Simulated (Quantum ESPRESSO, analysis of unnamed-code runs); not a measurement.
# Exciting V_C (site 1) (+1) in SiC (P6_3mc) with typed occupations (Quantum ESPRESSO), part 2 of 2

Aim: an excitation within one spin channel of V_C (site 1) in SiC (P6_3mc) at charge +1. Model: a cell of 108 host atoms with 1 C taken out.

Quantum ESPRESSO 7.5; Quantum ESPRESSO plane-wave DFT, PBE, GBRV 1.5 PBE potentials; Delta-SCF excited state of a defect supercell.

So far: The starting structure; Relaxation of the ground state.

## 3. Relaxation with one electron moved

Level of this step: Quantum ESPRESSO plane-wave DFT, PBE, GBRV 1.5 PBE potentials; Delta-SCF by typed occupations, relaxation of all atoms (Quantum ESPRESSO).

With occupations typed band by band, the forces are those of the excited state. The program orders bands by energy in each iteration, so the occupations follow the order, not the orbital.

One spin-up electron is taken from band 214 and put into bands 215 to 216, in equal parts; the levels lie 0.70 eV apart.

Contents of pw.in:

```
&CONTROL
  calculation = 'relax'
  prefix = 'pwscf'
  outdir = './tmp'
  pseudo_dir = './pseudo'
  tprnfor = .true.
  disk_io = 'low'
  nstep = 90
  forc_conv_thr = 0.00047
  etot_conv_thr = 0.0001
/
&SYSTEM
  ibrav = 0
  nat = 107
  ntyp = 2
  ecutwfc = 45
  ecutrho = 360
  nbnd = 222
  occupations = 'from_input'
  nspin = 2
  starting_magnetization(1) = 0.125
  starting_magnetization(2) = 0.125
  tot_charge = 1
  nosym = .true.
/
&ELECTRONS
  conv_thr = 1d-07
  electron_maxstep = 140
  mixing_beta = 0.25
  startingpot = 'file'
  startingwfc = 'file'
/
&IONS
  ion_dynamics = 'bfgs'
/
ATOMIC_SPECIES
Si    28.0850 si_pbe_v1.uspp.F.UPF
C     12.0110 c_pbe_v1.2.uspp.F.UPF
CELL_PARAMETERS angstrom
   9.2819157601    0.0000000000    0.0000000000
  -4.6409578800    8.0383750116    0.0000000000
   0.0000000000    0.0000000000   15.1809864258
ATOMIC_POSITIONS angstrom
Si    -0.0049181501    1.7848371039   12.6579060970
Si     1.5471312765    0.8813894081    5.0363333925
[... 48 atom lines left out ...]
Si     3.0892423841    3.5698228239   10.2497983705
[... 1 atom line left out ...]
Si     1.5084832170    2.6575710362    7.5286586991
[... 34 atom lines left out ...]
Si     4.6770788251    2.6564874331    7.5270335307
[... 5 atom lines left out ...]
C      6.1649741244    3.5821728462    8.2261150573
[... 5 atom lines left out ...]
Si     3.0921406207    5.3984015160    7.5269244629
[... 5 atom lines left out ...]
C      4.6377789528    6.2258030857    8.2256818704
C      3.0897487764    7.1450106328    0.6281264193
K_POINTS gamma
OCCUPATIONS
1 1 1 1 1 1 1 1 1 1
1 1 1 1 1 1 1 1 1 1
1 1 1 1 1 1 1 1 1 1
1 1 1 1 1 1 1 1 1 1
1 1 1 1 1 1 1 1 1 1
1 1 1 1 1 1 1 1 1 1
1 1 1 1 1 1 1 1 1 1
1 1 1 1 1 1 1 1 1 1
1 1 1 1 1 1 1 1 1 1
1 1 1 1 1 1 1 1 1 1
1 1 1 1 1 1 1 1 1 1
1 1 1 1 1 1 1 1 1 1
1 1 1 1 1 1 1 1 1 1
1 1 1 1 1 1 1 1 1 1
1 1 1 1 1 1 1 1 1 1
1 1 1 1 1 1 1 1 1 1
1 1 1 1 1 1 1 1 1 1
1 1 1 1 1 1 1 1 1 1
1 1 1 1 1 1 1 1 1 1
1 1 1 1 1 1 1 1 1 1
1 1 1 1 1 1 1 1 1 1
1 1 1 0 0.5 0.5 0 0 0 0
0 0

1 1 1 1 1 1 1 1 1 1
1 1 1 1 1 1 1 1 1 1
1 1 1 1 1 1 1 1 1 1
1 1 1 1 1 1 1 1 1 1
1 1 1 1 1 1 1 1 1 1
1 1 1 1 1 1 1 1 1 1
1 1 1 1 1 1 1 1 1 1
1 1 1 1 1 1 1 1 1 1
1 1 1 1 1 1 1 1 1 1
1 1 1 1 1 1 1 1 1 1
1 1 1 1 1 1 1 1 1 1
1 1 1 1 1 1 1 1 1 1
1 1 1 1 1 1 1 1 1 1
1 1 1 1 1 1 1 1 1 1
1 1 1 1 1 1 1 1 1 1
1 1 1 1 1 1 1 1 1 1
1 1 1 1 1 1 1 1 1 1
1 1 1 1 1 1 1 1 1 1
1 1 1 1 1 1 1 1 1 1
1 1 1 1 1 1 1 1 1 1
1 1 1 1 1 1 1 1 1 1
1 1 1 0 0 0 0 0 0 0
0 0
```

Run with:

```bash
$ OMP_NUM_THREADS=1 mpirun -n 4 pw.x -in pw.in > pw.out
```

The program printed:

```text
[shortened: banners, details of potentials and solvers, and blank lines are left out]
[banner, memory and clock lines left out]
     gamma-point specific algorithms are used
     one sub-group per band group will be used
     bravais-lattice index     =            0
     lattice parameter (alat)  =      17.5403  a.u.
     unit-cell volume          =    7643.6797 (a.u.)^3
     number of atoms/cell      =          107
     number of atomic types    =            2
     number of electrons       =       427.00
     number of Kohn-Sham states=          222
     kinetic-energy cutoff     =      45.0000  Ry
     charge density cutoff     =     360.0000  Ry
     scf convergence threshold =      1.0E-07
     mixing beta               =       0.2500
     number of iterations used =            8  plain     mixing
     energy convergence thresh.=      1.0E-04
     force convergence thresh. =      4.7E-04
     Exchange-correlation= SLA  PW   PBE  PBE
                           (   1   4   3   4   0   0   0)
     nstep                     =           90
     crystal axes: (cart. coord. in units of alat)
               a(1) = (   1.000000   0.000000   0.000000 )
               a(2) = (  -0.500000   0.866025   0.000000 )
               a(3) = (   0.000000   0.000000   1.635545 )
     PseudoPot. # 1 for Si read from file:
     si_pbe_v1.uspp.F.UPF
     Pseudo is Ultrasoft + core correction, Zval =  4.0
[...]
PseudoPot. # 2 for C  read from file:
     c_pbe_v1.2.uspp.F.UPF
     Pseudo is Ultrasoft + core correction, Zval =  4.0
     atomic species   valence    mass     pseudopotential
     Si                4.00    28.08500     Si( 1.00)
     C                 4.00    12.01100     C ( 1.00)
     Starting magnetic structure
     atomic species   magnetization
     Si              0.125
     C               0.125
     No symmetry found
     site n.     atom                  positions (alat units)
         1        Si     tau(   1) = (  -0.0005299   0.1922919   1.3637170  )
[...]
number of k points=     1
                       cart. coord. in units 2pi/alat
        k(    1) = (   0.0000000   0.0000000   0.0000000), wk =   1.0000000
     Dense  grid:   440658 G-vectors     FFT dimensions: ( 108, 108, 180)
     Smooth grid:   155936 G-vectors     FFT dimensions: (  75,  75, 125)
     Occupations read from input
      Spin-up
        1.0000   1.0000   1.0000   1.0000   1.0000   1.0000   1.0000   1.0000
[...]
Spin-down
        1.0000   1.0000   1.0000   1.0000   1.0000   1.0000   1.0000   1.0000
[...]
Generating pointlists ...
     new r_m :   0.0832 (alat units)  1.4598 (a.u.) for type    1
     new r_m :   0.0832 (alat units)  1.4598 (a.u.) for type    2
     The initial density is read from file :
     ./tmp/pwscf.save/charge-density
     Self-consistent Calculation
     iteration #  1     ecut=    45.00 Ry     beta= 0.25
     total energy              =   -1128.31890157 Ry
     estimated scf accuracy    <       0.06789901 Ry
     total magnetization       =     1.00 Bohr mag/cell
[...]
iteration #  8     ecut=    45.00 Ry     beta= 0.25
[...]
k = 0.0000 0.0000 0.0000 ( 19510 PWs)   bands (ev):
    -6.0204  -5.4948  -5.4734  -4.2442  -4.2441  -4.2214  -4.2214  -4.1922
[...]
k = 0.0000 0.0000 0.0000 ( 19510 PWs)   bands (ev):
    -6.0088  -5.4872  -5.4636  -4.2236  -4.2235  -4.2084  -4.2083  -4.1892
[...]
highest occupied, lowest unoccupied level (ev):     9.3055   11.1314
!    total energy              =   -1128.35113811 Ry
     estimated scf accuracy    <          2.1E-10 Ry
[...]
total magnetization       =     1.00 Bohr mag/cell
     absolute magnetization    =     1.10 Bohr mag/cell
     convergence has been achieved in   8 iterations
     Forces acting on atoms (cartesian axes, Ry/au):
     atom    1 type  1   force =     0.00005590    0.00002263    0.00018051
[...]
Total force =     0.002045     Total SCF correction =     0.000029
[...]
number of scf cycles    =  12
     number of bfgs steps    =  11
     energy             old  =   -1128.3511250596 Ry
     energy             new  =   -1128.3511381137 Ry
     CASE: energy            _new < energy            _old
     new trust radius        =       0.0021273812 bohr
[...]
ATOMIC_POSITIONS (angstrom)
Si              -0.0061087841        1.7832179018       12.6511156170
[...]
Self-consistent Calculation
     iteration #  1     ecut=    45.00 Ry     beta= 0.25
     total energy              =   -1128.35114329 Ry
     estimated scf accuracy    <       0.00000253 Ry
     total magnetization       =     1.00 Bohr mag/cell
[...]
iteration #  7     ecut=    45.00 Ry     beta= 0.25
[...]
k = 0.0000 0.0000 0.0000 ( 19510 PWs)   bands (ev):
    -6.0203  -5.4944  -5.4735  -4.2440  -4.2439  -4.2211  -4.2211  -4.1925
[...]
k = 0.0000 0.0000 0.0000 ( 19510 PWs)   bands (ev):
    -6.0087  -5.4868  -5.4639  -4.2234  -4.2233  -4.2081  -4.2081  -4.1894
[...]
highest occupied, lowest unoccupied level (ev):     9.3055   11.1309
!    total energy              =   -1128.35114339 Ry
     estimated scf accuracy    <          3.6E-10 Ry
[...]
total magnetization       =     1.00 Bohr mag/cell
     absolute magnetization    =     1.10 Bohr mag/cell
     convergence has been achieved in   7 iterations
     Forces acting on atoms (cartesian axes, Ry/au):
     atom    1 type  1   force =     0.00012371    0.00006181    0.00012383
[...]
Total force =     0.001375     Total SCF correction =     0.000019
[...]
bfgs converged in  13 scf cycles and  12 bfgs steps
[...]
End of BFGS Geometry Optimization
     Final energy             =   -1128.3511433884 Ry
[...]
ATOMIC_POSITIONS (angstrom)
Si              -0.0061087841        1.7832179018       12.6511156170
```

Step by step:

```csv
step,energy less that of the first step (eV)
0,0.0000
1,-0.1169
2,-0.1675
3,-0.1821
4,-0.1945
5,-0.2025
6,-0.2072
7,-0.2110
8,-0.2128
9,-0.2138
10,-0.2143
11,-0.2144
12,-0.2145
```

The atoms that moved most (Å):

```csv
atom,dx,dy,dz,length
Si100,-0.001,0.049,0.051,0.071
Si53,-0.042,-0.025,0.049,0.069
Si88,0.039,-0.024,0.051,0.068
Si51,0.001,0.001,-0.064,0.064
C45,0.000,0.020,-0.057,0.061
C57,0.017,-0.010,-0.058,0.061
C92,-0.016,-0.009,-0.056,0.059
C70,-0.020,0.031,0.003,0.037
```

From the first step to the last the energy fell by 0.215 eV, and the largest move was 0.07 Å (Si100 and 1 other atom alike).

## 4. Single points along the line

The straight line between the two minima reduces the change of structure to one coordinate; points past both ends test how harmonic the wells are.

R(λ) = R₀ + λ (R₁ − R₀), centre of mass held: λ = 0 is the minimum of the ground state, λ = 1 that of the excited state. One of the runs, excited state at λ = 0:

pw.in: that of step 3 with these lines changed.

```diff
@@ -1,3 +1,3 @@
 &CONTROL
-  calculation = 'relax'
+  calculation = 'scf'
   prefix = 'pwscf'
@@ -7,5 +7,2 @@
   disk_io = 'low'
-  nstep = 90
-  forc_conv_thr = 0.00047
-  etot_conv_thr = 0.0001
 /
@@ -31,5 +28,2 @@
   startingwfc = 'file'
-/
-&IONS
-  ion_dynamics = 'bfgs'
 /
```

The program printed:

```text
[shortened: banners, details of potentials and solvers, and blank lines are left out]
[banner, memory and clock lines left out]
     gamma-point specific algorithms are used
     one sub-group per band group will be used
     bravais-lattice index     =            0
     lattice parameter (alat)  =      17.5403  a.u.
     unit-cell volume          =    7643.6797 (a.u.)^3
     number of atoms/cell      =          107
     number of atomic types    =            2
     number of electrons       =       427.00
     number of Kohn-Sham states=          222
     kinetic-energy cutoff     =      45.0000  Ry
     charge density cutoff     =     360.0000  Ry
     scf convergence threshold =      1.0E-07
     mixing beta               =       0.2500
     number of iterations used =            8  plain     mixing
     Exchange-correlation= SLA  PW   PBE  PBE
                           (   1   4   3   4   0   0   0)
     crystal axes: (cart. coord. in units of alat)
[...]
total energy              =   -1121.12396040 Ry
     estimated scf accuracy    <      19.93635872 Ry
     total magnetization       =     1.00 Bohr mag/cell
[...]
iteration # 16     ecut=    45.00 Ry     beta= 0.25
[...]
k = 0.0000 0.0000 0.0000 ( 19510 PWs)   bands (ev):
    -6.0148  -5.5219  -5.4453  -4.2336  -4.2328  -4.1826  -4.1822  -4.1813
[...]
k = 0.0000 0.0000 0.0000 ( 19510 PWs)   bands (ev):
    -6.0061  -5.5164  -5.4318  -4.2214  -4.2206  -4.1756  -4.1737  -4.1712
[...]
highest occupied, lowest unoccupied level (ev):     9.2912   10.8310
!    total energy              =   -1128.33537651 Ry
     estimated scf accuracy    <       0.00000005 Ry
[...]
total magnetization       =     1.00 Bohr mag/cell
     absolute magnetization    =     1.10 Bohr mag/cell
     convergence has been achieved in  16 iterations
     Forces acting on atoms (cartesian axes, Ry/au):
     atom    1 type  1   force =    -0.00214990   -0.00137253   -0.00292408
[...]
Total force =     0.110073     Total SCF correction =     0.000132
```

Energies over each state's relaxed minimum (eV):

```csv
λ,Q (amu½ Å),excited state,ground state
-0.4,-0.402,0.4183,0.0353
0,0.000,0.2145,0.0000
0.5,0.502,0.0539,0.0554
1,1.004,0.0000,0.2208
1.4,1.405,0.0354,0.4315
```

## 5. Configuration-coordinate diagram

Each curve is fitted by a parabola E = ½ Ω² Q² through its minimum; S = relaxation energy / ħΩ.

ΔQ = 1.004 amu½ Å, ΔR = 0.223 Å, modal mass 20.2 amu.

```csv
state,ħΩ (meV),relaxation energy (eV),S,largest miss (meV)
excited state,42.1,0.215,5.09,1.2
ground state,42.8,0.221,5.16,0.5
```

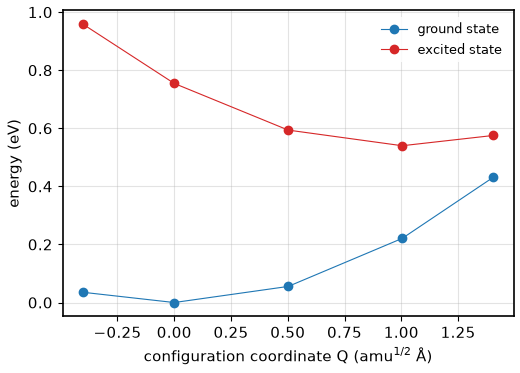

The computed points of both states, on one scale.

## 6. What came out

```json
{"relaxed excitation energy (PBE)": "0.54 eV", "vertical energy up": "0.75 eV", "vertical energy down": "0.32 eV", "ΔQ": "1.00 amu½ Å", "Huang–Rhys factor on the line (ground state)": "5.2"}
```

**Reading.** The relaxed excitation costs 0.54 eV, with vertical energies of 0.75 eV up and 0.32 eV down. From the minimum of the ground state to that of the excited state the largest moves are 0.06 to 0.07 Å, by 4 Si and 3 C atoms, 2.0 to 3.1 Å from the defect's centre. The vertical energy up is 0.05 eV above the difference of the two Kohn–Sham levels. Both levels gather near the centre or stand apart from the bands in the table of levels, so this is read as a transition between defect levels. The occupation is shared over close levels; a relaxation onto one of them, such as a Jahn–Teller distortion, wasn't tried, so ΔQ and S leave it out. No dipole was computed. Limits: one start from small random displacements, which can miss a deeper distorted minimum; one cell of 107 atoms at the zone centre, images 9.3 Å apart; that one point can miss the host's band edges, so a level near an edge may be bound by the sampling alone; PBE makes the gap too small and tends to spread out bound carriers.

[Logs are printed without paths, hosts, clocks, repeated set-up lines and the standing remarks that a program may print on its own settings, such as how far it seeks lower states.]

[Hosts, paths, dates, database ids (printed as entryN), source tags and the programs' standing remarks are cut or masked in the printed files.]
